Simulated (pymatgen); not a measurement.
# Simulated neutron powder pattern of GdCo₅

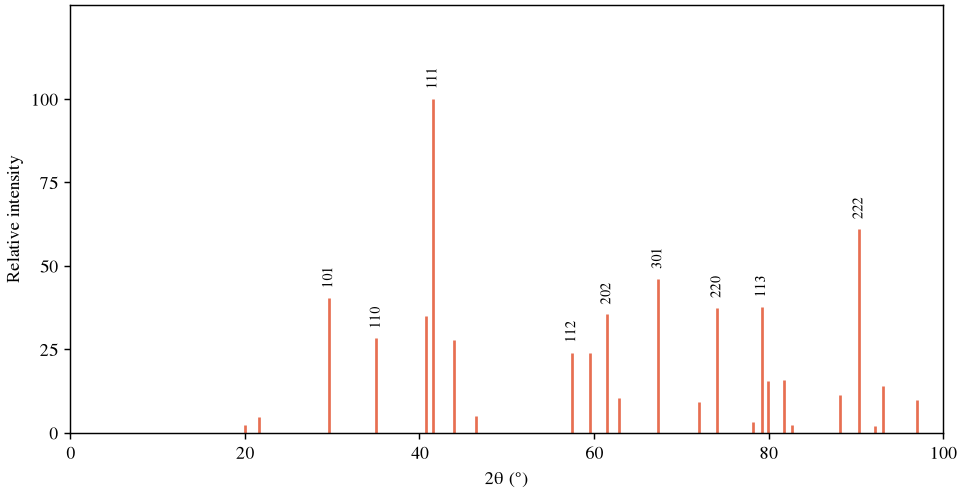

GdCo₅ in the hexagonal space group P6/mmm; a = 4.960 Å and c = 3.989 Å. What is shown is a simulation from the crystal structure: neutrons of 1.494 Å, from 0° to 100°, kinematic theory, the atoms at rest. Only the 25 strongest lines are included.

The strongest line is (111) at 2θ = 41.55°, which by Bragg's law belongs to a spacing of 2.106 Å. The next strongest, (222) at 90.36°, reaches 61 % of it. (111) gathers 12 equivalent planes, which helps it to its height in a powder. The first line, (100) at 20.03°, comes from the widest-spaced planes that reflect noticeably, 4.295 Å apart.

The nine strongest lines:

```
2θ (°)  d (Å)  hkl  planes  relative intensity
 29.61  2.923  101      12                  40
 35.06  2.480  110       6                  28
 40.71  2.148  200       6                  35
 41.55  2.106  111      12                 100
 61.48  1.462  202      12                  35
 67.33  1.348  301      12                  46
 74.09  1.240  220       6                  37
 79.20  1.172  113      12                  38
 90.36  1.053  222      12                  61
```

The run (pymatgen, neutron powder pattern, GdCo5) took 1.5 s on 1 thread of Arm Neoverse V1, shared host.
